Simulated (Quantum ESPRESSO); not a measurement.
# PbSe (Clausthalite): converging a phonon run, part 4 of 6

Which settings are enough for the phonons of PbSe (Clausthalite)?

Quantum ESPRESSO 7.5; DFT LDA, scalar-relativistic, plane waves, PseudoDojo norm-conserving pseudopotentials.

So far. Step 18 (The series together: ecutwfc): The loosest runs are far off; in its optical modes the run next to the reference lies 0.01 cm⁻¹ from it. Step 29 (Linear response at Γ, k mesh 12×12×12): The highest optical mode lies at 46.5 cm⁻¹, +77.7 from the run before. The relaxed cell has a = 6.041 Å (conventional setting).

## (31) Zone-centre response, k mesh 16×16×16

It starts from a fresh copy of the ground state of step 30.

ph.in reads:

```
phonons
&inputph
   prefix = 'x'
   outdir = './tmp'
   fildyn = 's.dyn'
   tr2_ph = 1.0d-18
   alpha_mix(1) = 0.4
   nmix_ph = 8
/
0.000000000000 0.000000000000 0.000000000000
```

The run is started by

```bash
OMP_NUM_THREADS=1 mpirun -n 4 ph.x -nk 4 -in ph.in > ph.out
```

What it wrote:

```text
[banners, grids, parts of the stress and lines that vanish by symmetry left out]
[banner, memory and clock lines left out]
Program PHONON v.7.5

[...]
Exchange-correlation= PW
                           (   1   4   0   0   0   0   0)
[...]
kinetic-energy cut-off    =      86.0000  Ry
     charge density cut-off    =     344.0000  Ry
     convergence threshold     =      1.0E-18
[...]
Exchange-correlation= PW
                           (   1   4   0   0   0   0   0)
[...]
q = (   0.0000000   0.0000000   0.0000000 )
     49 Sym.Ops. (with q -> -q+G )
     G cutoff = 1135.6313  (  39957 G-vectors)     FFT grid: ( 48, 48, 48)
     number of k points=   145  Gaussian smearing, width (Ry)=  0.0020
[...]
Mode symmetry, O_h (m-3m)  point group:
[...]
Representation #   1 modes #   1   2   3
[...]
End of self-consistent calculation
     Convergence has been achieved
     Representation #   2 modes #   4   5   6
[...]
thresh= 1.775E-07 alpha_mix =  0.400 |ddv_scf|^2 =  2.643E-14
      iter #   7   av.it.:  15.2
      thresh= 1.626E-08 alpha_mix =  0.400 |ddv_scf|^2 =  3.370E-15
```

Wall time 18 min (4 MPI ranks of Arm Neoverse V1, shared host).

The run was cut off at its time limit.

## (32) The series together: k divisions

No sum rule. Series, by row:

```csv
k divisions (longest),mode 1 (cm⁻¹),mode 2 (cm⁻¹),mode 3 (cm⁻¹),mode 4 (cm⁻¹),mode 5 (cm⁻¹),mode 6 (cm⁻¹),pressure (GPa),CPU time (s)
2,-326.7,-326.7,-326.7,2.09,2.09,2.09,2.7,195.2
3,2.2,2.2,2.2,27.62,27.62,27.62,-1.13,184.5
4,-164.8,-164.8,-164.8,-0.52,-0.52,-0.52,-0.08,349.3
6,-82,-82,-82,2.61,2.61,2.61,-0.09,587.6
8,-31.22,-31.22,-31.22,0.47,0.47,0.47,-0.02,1102
12,-1.09,-1.09,-1.09,46.5,46.5,46.5,0,2555
```

Shifts of the modes along the series. Table of frequency less that of the tightest run, optical mode 1 by k divisions:

```csv
k divisions,"frequency less that of the tightest run, optical mode 1 (cm⁻¹)"
2.00,-373
3.00,-18.9
4.00,-211
6.00,-128
8.00,-77.7
12.00,0
```

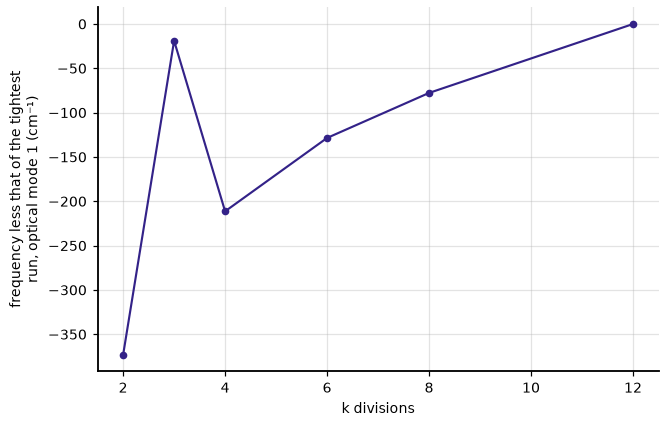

Frequency less that of the tightest run, optical mode 1 against k divisions.

The loosest runs are far off; in its optical modes the run next to the reference lies 77.72 cm⁻¹ from it.

## (33) Self-consistent run for the response, ecutrho 344 Ry

scf.in reads:

```
&control
   calculation = 'scf'
   prefix = 'x'
   outdir = './tmp'
   pseudo_dir = './pseudo'
   tprnfor = .true.
   tstress = .true.
/
&system
   ibrav = 2
   celldm(1) = 11.41614124
   nat = 2
   ntyp = 2
   ecutwfc = 86.0
   occupations = 'smearing'
   smearing = 'gaussian'
   degauss = 0.002
/
&electrons
   conv_thr = 1.0d-12
   mixing_beta = 0.7
   electron_maxstep = 100
/
ATOMIC_SPECIES
 Pb    207.2000  Pb.upf
 Se     78.9710  Se.upf
ATOMIC_POSITIONS crystal
 Pb     0.000000000   0.000000000   0.000000000
 Se     0.500000000   0.500000000   0.500000000
K_POINTS automatic
 12 12 12 0 0 0
```

The run is started by

```bash
OMP_NUM_THREADS=1 mpirun -n 4 pw.x -nk 4 -in scf.in > scf.out
```

What it wrote:

```text
[banners, grids, parts of the stress and lines that vanish by symmetry left out]
[banner, memory and clock lines left out]
Program PWSCF v.7.5

[...]
kinetic-energy cutoff     =      86.0000  Ry
     charge density cutoff     =     344.0000  Ry
     scf convergence threshold =      1.0E-12
[...]
Exchange-correlation= SLA  PW   NOGX NOGC
                           (   1   4   0   0   0   0   0)
[...]
48 Sym. Ops., with inversion, found
[...]
number of k points=    72  Gaussian smearing, width (Ry)=  0.0020
[...]
End of self-consistent calculation
[...]
the Fermi energy is     9.8653 ev
!    total energy              =    -382.96279847 Ry
[...]
convergence has been achieved in  12 iterations
[...]
atom    1 type  1   force =     0.00000000    0.00000000    0.00000000
     atom    2 type  2   force =     0.00000000    0.00000000    0.00000000
     Total force =     0.000000     Total SCF correction =     0.000000
[...]
total   stress  (Ry/bohr**3)                   (kbar)     P=        0.02
[...]
XML data file, charge density, pseudopotentials, collected wavefunctions
```

The job ended after 36 s (4 MPI ranks; 2.4 min of CPU time).

## (34) Linear response at Γ, ecutrho 344 Ry

The density cutoff sets the real-space grid. Four times the wave cutoff is exact for the density of norm-conserving files; finer grids help exchange and correlation, core corrections and augmentation charges.

It starts from a fresh copy of the ground state of step 33.

ph.in is that of step 31.

The run is started by

```bash
OMP_NUM_THREADS=1 mpirun -n 4 ph.x -nk 4 -in ph.in > ph.out
```

What it wrote:

```text
[banners, grids, parts of the stress and lines that vanish by symmetry left out]
[banner, memory and clock lines left out]
Program PHONON v.7.5

[...]
Exchange-correlation= PW
                           (   1   4   0   0   0   0   0)
[...]
kinetic-energy cut-off    =      86.0000  Ry
     charge density cut-off    =     344.0000  Ry
     convergence threshold     =      1.0E-18
[...]
Exchange-correlation= PW
                           (   1   4   0   0   0   0   0)
[...]
q = (   0.0000000   0.0000000   0.0000000 )
     49 Sym.Ops. (with q -> -q+G )
     G cutoff = 1135.6313  (  39957 G-vectors)     FFT grid: ( 48, 48, 48)
     number of k points=    72  Gaussian smearing, width (Ry)=  0.0020
[...]
Mode symmetry, O_h (m-3m)  point group:
[...]
Representation #   1 modes #   1   2   3
[...]
thresh= 5.046E-06 alpha_mix =  0.400 |ddv_scf|^2 =  6.803E-10
      iter #   5   av.it.:  15.9
      thresh= 2.608E-06 alpha_mix =  0.400 |ddv_scf|^2 =  2.046E-12
```

The job ended after 3 min (4 MPI ranks).

The run was cut off at its time limit.

## (35) Self-consistent run for the response, ecutrho 516 Ry

Changes to scf.in since step 33:

```diff
@@ -14,2 +14,3 @@
    ecutwfc = 86.0
+   ecutrho = 516.0
    occupations = 'smearing'
```

The run is started by

```bash
OMP_NUM_THREADS=1 mpirun -n 4 pw.x -nk 4 -in scf.in > scf.out
```

What it wrote:

```text
[banners, grids, parts of the stress and lines that vanish by symmetry left out]
[banner, memory and clock lines left out]
Program PWSCF v.7.5

[...]
kinetic-energy cutoff     =      86.0000  Ry
     charge density cutoff     =     516.0000  Ry
     scf convergence threshold =      1.0E-12
[...]
Exchange-correlation= SLA  PW   NOGX NOGC
                           (   1   4   0   0   0   0   0)
[...]
48 Sym. Ops., with inversion, found
[...]
number of k points=    72  Gaussian smearing, width (Ry)=  0.0020
[...]
End of self-consistent calculation
[...]
the Fermi energy is     9.8653 ev
!    total energy              =    -382.96279847 Ry
[...]
convergence has been achieved in  12 iterations
[...]
atom    1 type  1   force =    -0.00000000   -0.00000000   -0.00000000
     atom    2 type  2   force =    -0.00000000   -0.00000000    0.00000000
     Total force =     0.000000     Total SCF correction =     0.000000
[...]
total   stress  (Ry/bohr**3)                   (kbar)     P=        0.02
[...]
XML data file, charge density, pseudopotentials, collected wavefunctions
```

Wall time 36 s (4 MPI ranks).

## (36) Linear response at Γ, ecutrho 516 Ry

It starts from a fresh copy of the ground state of step 35.

ph.in is that of step 34.

The run is started by

```bash
OMP_NUM_THREADS=1 mpirun -n 4 ph.x -nk 4 -in ph.in > ph.out
```

What it wrote:

```text
[banners, grids, parts of the stress and lines that vanish by symmetry left out]
[banner, memory and clock lines left out]
Program PHONON v.7.5

[...]
Exchange-correlation= PW
                           (   1   4   0   0   0   0   0)
[...]
kinetic-energy cut-off    =      86.0000  Ry
     charge density cut-off    =     516.0000  Ry
     convergence threshold     =      1.0E-18
[...]
Exchange-correlation= PW
                           (   1   4   0   0   0   0   0)
[...]
q = (   0.0000000   0.0000000   0.0000000 )
     49 Sym.Ops. (with q -> -q+G )
     G cutoff = 1703.4470  (  73601 G-vectors)     FFT grid: ( 60, 60, 60)
     G cutoff = 1135.6313  (  39957 G-vectors)  smooth grid: ( 48, 48, 48)
     number of k points=    72  Gaussian smearing, width (Ry)=  0.0020
[...]
Mode symmetry, O_h (m-3m)  point group:
[...]
Representation #   1 modes #   1   2   3
[...]
thresh= 3.611E-06 alpha_mix =  0.400 |ddv_scf|^2 =  3.483E-10
      iter #   5   av.it.:  16.2
      thresh= 1.866E-06 alpha_mix =  0.400 |ddv_scf|^2 =  1.048E-12
```

It took 3.4 min on 4 MPI ranks.

The run was cut off at its time limit.

## (37) Ground state, ecutrho 688 Ry

Changes to scf.in since step 35:

```diff
@@ -14,3 +14,3 @@
    ecutwfc = 86.0
-   ecutrho = 516.0
+   ecutrho = 688.0
    occupations = 'smearing'
```

The run is started by

```bash
OMP_NUM_THREADS=1 mpirun -n 4 pw.x -nk 4 -in scf.in > scf.out
```

What it wrote:

```text
[banners, grids, parts of the stress and lines that vanish by symmetry left out]
[banner, memory and clock lines left out]
Program PWSCF v.7.5

[...]
kinetic-energy cutoff     =      86.0000  Ry
     charge density cutoff     =     688.0000  Ry
     scf convergence threshold =      1.0E-12
[...]
Exchange-correlation= SLA  PW   NOGX NOGC
                           (   1   4   0   0   0   0   0)
[...]
48 Sym. Ops., with inversion, found
[...]
number of k points=    72  Gaussian smearing, width (Ry)=  0.0020
[...]
End of self-consistent calculation
[...]
the Fermi energy is     9.8653 ev
!    total energy              =    -382.96279847 Ry
[...]
convergence has been achieved in  12 iterations
[...]
atom    1 type  1   force =    -0.00000000   -0.00000000   -0.00000000
     atom    2 type  2   force =     0.00000000    0.00000000    0.00000000
     Total force =     0.000000     Total SCF correction =     0.000000
[...]
total   stress  (Ry/bohr**3)                   (kbar)     P=        0.02
[...]
XML data file, charge density, pseudopotentials, collected wavefunctions
```

It took 36 s on 4 MPI ranks; 2.4 min of CPU time.

## (38) Linear response at Γ, ecutrho 688 Ry

It starts from a fresh copy of the ground state of step 37.

ph.in is that of step 36.

The run is started by

```bash
OMP_NUM_THREADS=1 mpirun -n 4 ph.x -nk 4 -in ph.in > ph.out
```

What it wrote:

```text
[banners, grids, parts of the stress and lines that vanish by symmetry left out]
[banner, memory and clock lines left out]
Program PHONON v.7.5

[...]
Exchange-correlation= PW
                           (   1   4   0   0   0   0   0)
[...]
kinetic-energy cut-off    =      86.0000  Ry
     charge density cut-off    =     688.0000  Ry
     convergence threshold     =      1.0E-18
[...]
Exchange-correlation= PW
                           (   1   4   0   0   0   0   0)
[...]
q = (   0.0000000   0.0000000   0.0000000 )
     49 Sym.Ops. (with q -> -q+G )
     G cutoff = 2271.2627  ( 113395 G-vectors)     FFT grid: ( 72, 72, 72)
     G cutoff = 1135.6313  (  39957 G-vectors)  smooth grid: ( 48, 48, 48)
     number of k points=    72  Gaussian smearing, width (Ry)=  0.0020
[...]
Mode symmetry, O_h (m-3m)  point group:
[...]
Representation #   1 modes #   1   2   3
[...]
thresh= 1.420E-06 alpha_mix =  0.400 |ddv_scf|^2 =  6.062E-13
      iter #   6   av.it.:  16.9
      thresh= 7.786E-08 alpha_mix =  0.400 |ddv_scf|^2 =  1.092E-14
```

Run time: 4 min. Hardware: 4 MPI ranks.

The run was cut off at its time limit.

## (39) Ground state, ecutrho 860 Ry

Changes to scf.in since step 37:

```diff
@@ -14,3 +14,3 @@
    ecutwfc = 86.0
-   ecutrho = 688.0
+   ecutrho = 860.0
    occupations = 'smearing'
```

The run is started by

```bash
OMP_NUM_THREADS=1 mpirun -n 4 pw.x -nk 4 -in scf.in > scf.out
```

What it wrote:

```text
[banners, grids, parts of the stress and lines that vanish by symmetry left out]
[banner, memory and clock lines left out]
Program PWSCF v.7.5

[...]
kinetic-energy cutoff     =      86.0000  Ry
     charge density cutoff     =     860.0000  Ry
     scf convergence threshold =      1.0E-12
[...]
Exchange-correlation= SLA  PW   NOGX NOGC
                           (   1   4   0   0   0   0   0)
[...]
48 Sym. Ops., with inversion, found
[...]
number of k points=    72  Gaussian smearing, width (Ry)=  0.0020
[...]
End of self-consistent calculation
[...]
the Fermi energy is     9.8653 ev
!    total energy              =    -382.96279847 Ry
[...]
convergence has been achieved in  12 iterations
[...]
atom    1 type  1   force =     0.00000000    0.00000000    0.00000000
     atom    2 type  2   force =    -0.00000000   -0.00000000   -0.00000000
     Total force =     0.000000     Total SCF correction =     0.000000
[...]
total   stress  (Ry/bohr**3)                   (kbar)     P=        0.02
[...]
XML data file, charge density, pseudopotentials, collected wavefunctions
```

Run time: 36 s. Hardware: 4 MPI ranks; 2.4 min of CPU time.

## (40) Linear response at Γ, ecutrho 860 Ry

It starts from a fresh copy of the ground state of step 39.

ph.in is that of step 38.

The run is started by

```bash
OMP_NUM_THREADS=1 mpirun -n 4 ph.x -nk 4 -in ph.in > ph.out
```

What it wrote:

```text
[banners, grids, parts of the stress and lines that vanish by symmetry left out]
[banner, memory and clock lines left out]
Program PHONON v.7.5

[...]
Exchange-correlation= PW
                           (   1   4   0   0   0   0   0)
[...]
kinetic-energy cut-off    =      86.0000  Ry
     charge density cut-off    =     860.0000  Ry
     convergence threshold     =      1.0E-18
[...]
Exchange-correlation= PW
                           (   1   4   0   0   0   0   0)
[...]
q = (   0.0000000   0.0000000   0.0000000 )
     49 Sym.Ops. (with q -> -q+G )
     G cutoff = 2839.0784  ( 158341 G-vectors)     FFT grid: ( 75, 75, 75)
     G cutoff = 1135.6313  (  39957 G-vectors)  smooth grid: ( 48, 48, 48)
     number of k points=    72  Gaussian smearing, width (Ry)=  0.0020
[...]
Mode symmetry, O_h (m-3m)  point group:
[...]
Representation #   1 modes #   1   2   3
[...]
thresh= 9.828E-09 alpha_mix =  0.400 |ddv_scf|^2 =  1.530E-15
      iter #   8   av.it.:  17.0
      thresh= 3.912E-09 alpha_mix =  0.400 |ddv_scf|^2 =  2.519E-17
```

It took 5.1 min on 4 MPI ranks.

The run was cut off at its time limit.

## (41) Self-consistent run for the response, ecutrho 1032 Ry

Changes to scf.in since step 39:

```diff
@@ -14,3 +14,3 @@
    ecutwfc = 86.0
-   ecutrho = 860.0
+   ecutrho = 1032.0
    occupations = 'smearing'
```

The run is started by

```bash
OMP_NUM_THREADS=1 mpirun -n 4 pw.x -nk 4 -in scf.in > scf.out
```

What it wrote:

```text
[banners, grids, parts of the stress and lines that vanish by symmetry left out]
[banner, memory and clock lines left out]
Program PWSCF v.7.5

[...]
kinetic-energy cutoff     =      86.0000  Ry
     charge density cutoff     =    1032.0000  Ry
     scf convergence threshold =      1.0E-12
[...]
Exchange-correlation= SLA  PW   NOGX NOGC
                           (   1   4   0   0   0   0   0)
[...]
48 Sym. Ops., with inversion, found
[...]
number of k points=    72  Gaussian smearing, width (Ry)=  0.0020
[...]
End of self-consistent calculation
[...]
the Fermi energy is     9.8653 ev
!    total energy              =    -382.96279847 Ry
[...]
convergence has been achieved in  12 iterations
[...]
atom    1 type  1   force =     0.00000000    0.00000000    0.00000000
     atom    2 type  2   force =    -0.00000000   -0.00000000   -0.00000000
     Total force =     0.000000     Total SCF correction =     0.000000
[...]
total   stress  (Ry/bohr**3)                   (kbar)     P=        0.02
[...]
XML data file, charge density, pseudopotentials, collected wavefunctions
```

Wall time 38 s (4 MPI ranks).

## (42) Linear response at Γ, ecutrho 1032 Ry

It starts from a fresh copy of the ground state of step 41.

ph.in is that of step 40.

The run is started by

```bash
OMP_NUM_THREADS=1 mpirun -n 4 ph.x -nk 4 -in ph.in > ph.out
```

What it wrote:

```text
[banners, grids, parts of the stress and lines that vanish by symmetry left out]
[banner, memory and clock lines left out]
Program PHONON v.7.5

[...]
Exchange-correlation= PW
                           (   1   4   0   0   0   0   0)
[...]
kinetic-energy cut-off    =      86.0000  Ry
     charge density cut-off    =    1032.0000  Ry
     convergence threshold     =      1.0E-18
[...]
Exchange-correlation= PW
                           (   1   4   0   0   0   0   0)
[...]
q = (   0.0000000   0.0000000   0.0000000 )
     49 Sym.Ops. (with q -> -q+G )
     G cutoff = 3406.8940  ( 208255 G-vectors)     FFT grid: ( 90, 90, 90)
     G cutoff = 1135.6313  (  39957 G-vectors)  smooth grid: ( 48, 48, 48)
     number of k points=    72  Gaussian smearing, width (Ry)=  0.0020
[...]
Mode symmetry, O_h (m-3m)  point group:
[...]
Representation #   1 modes #   1   2   3
[...]
End of self-consistent calculation
     Convergence has been achieved
     Representation #   2 modes #   4   5   6
[...]
thresh= 3.569E-06 alpha_mix =  0.400 |ddv_scf|^2 =  1.941E-10
      iter #   4   av.it.:  16.9
      thresh= 1.393E-06 alpha_mix =  0.400 |ddv_scf|^2 =  1.561E-11
```

The job ended after 8.2 min (4 MPI ranks).

The run was cut off at its time limit.

## (43) Self-consistent run for the response, conv_thr 0.0001 Ry

Changes to scf.in since step 41:

```diff
@@ -14,3 +14,2 @@
    ecutwfc = 86.0
-   ecutrho = 1032.0
    occupations = 'smearing'
@@ -20,3 +19,3 @@
 &electrons
-   conv_thr = 1.0d-12
+   conv_thr = 1.0d-04
    mixing_beta = 0.7
```

The run is started by

```bash
OMP_NUM_THREADS=1 mpirun -n 4 pw.x -nk 4 -in scf.in > scf.out
```

What it wrote:

```text
[banners, grids, parts of the stress and lines that vanish by symmetry left out]
[banner, memory and clock lines left out]
Program PWSCF v.7.5

[...]
kinetic-energy cutoff     =      86.0000  Ry
     charge density cutoff     =     344.0000  Ry
     scf convergence threshold =      1.0E-04
[...]
Exchange-correlation= SLA  PW   NOGX NOGC
                           (   1   4   0   0   0   0   0)
[...]
48 Sym. Ops., with inversion, found
[...]
number of k points=    72  Gaussian smearing, width (Ry)=  0.0020
[...]
End of self-consistent calculation
[...]
the Fermi energy is     9.8645 ev
!    total energy              =    -382.96279025 Ry
[...]
convergence has been achieved in   4 iterations
[...]
atom    1 type  1   force =    -0.00000000   -0.00000000    0.00000000
     atom    2 type  2   force =     0.00000000    0.00000000    0.00000000
     Total force =     0.000000     Total SCF correction =     0.000000
[...]
total   stress  (Ry/bohr**3)                   (kbar)     P=        1.81
[...]
XML data file, charge density, pseudopotentials, collected wavefunctions
```

Wall time 16 s (4 MPI ranks).

## (44) Linear response at Γ, conv_thr 0.0001 Ry

A loose ground state leaves noise in the wavefunctions that the response inherits.

It starts from a fresh copy of the ground state of step 43.

ph.in is that of step 42.

The run is started by

```bash
OMP_NUM_THREADS=1 mpirun -n 4 ph.x -nk 4 -in ph.in > ph.out
```

What it wrote:

```text
[banners, grids, parts of the stress and lines that vanish by symmetry left out]
[banner, memory and clock lines left out]
Program PHONON v.7.5

[...]
Exchange-correlation= PW
                           (   1   4   0   0   0   0   0)
[...]
kinetic-energy cut-off    =      86.0000  Ry
     charge density cut-off    =     344.0000  Ry
     convergence threshold     =      1.0E-18
[...]
Exchange-correlation= PW
                           (   1   4   0   0   0   0   0)
[...]
q = (   0.0000000   0.0000000   0.0000000 )
     49 Sym.Ops. (with q -> -q+G )
     G cutoff = 1135.6313  (  39957 G-vectors)     FFT grid: ( 48, 48, 48)
     number of k points=    72  Gaussian smearing, width (Ry)=  0.0020
[...]
Mode symmetry, O_h (m-3m)  point group:
[...]
Representation #   1 modes #   1   2   3
[...]
thresh= 1.000E-02 alpha_mix =  0.400 |ddv_scf|^2 =  4.044E-06
      iter #   2   av.it.:  15.8
      thresh= 2.011E-04 alpha_mix =  0.400 |ddv_scf|^2 =  6.076E-08
```

Elapsed: 80 s, on 4 MPI ranks.

The run was cut off at its time limit.

## (45) Self-consistent run for the response, conv_thr 1e-06 Ry

Changes to scf.in since step 43:

```diff
@@ -19,3 +19,3 @@
 &electrons
-   conv_thr = 1.0d-04
+   conv_thr = 1.0d-06
    mixing_beta = 0.7
```

The run is started by

```bash
OMP_NUM_THREADS=1 mpirun -n 4 pw.x -nk 4 -in scf.in > scf.out
```

What it wrote:

```text
[banners, grids, parts of the stress and lines that vanish by symmetry left out]
[banner, memory and clock lines left out]
Program PWSCF v.7.5

[...]
kinetic-energy cutoff     =      86.0000  Ry
     charge density cutoff     =     344.0000  Ry
     scf convergence threshold =      1.0E-06
[...]
Exchange-correlation= SLA  PW   NOGX NOGC
                           (   1   4   0   0   0   0   0)
[...]
48 Sym. Ops., with inversion, found
[...]
number of k points=    72  Gaussian smearing, width (Ry)=  0.0020
[...]
End of self-consistent calculation
[...]
the Fermi energy is     9.8653 ev
!    total energy              =    -382.96279845 Ry
[...]
convergence has been achieved in   7 iterations
[...]
atom    1 type  1   force =     0.00000000    0.00000000    0.00000000
     atom    2 type  2   force =     0.00000000    0.00000000    0.00000000
     Total force =     0.000000     Total SCF correction =     0.000000
[...]
total   stress  (Ry/bohr**3)                   (kbar)     P=       -0.25
[...]
XML data file, charge density, pseudopotentials, collected wavefunctions
```

It took 24 s on 4 MPI ranks.

(Continued in part 5 of 6.)

[Host names and launcher messages were left out of these logs when they were recorded.]

[Logs are printed without paths, hosts, clocks, repeated set-up lines and the standing remarks that a program may print on its own settings, such as how far it seeks lower states.]

[Hosts, paths, dates, database ids (printed as entryN), source tags and the programs' standing remarks are cut or masked in the printed files.]
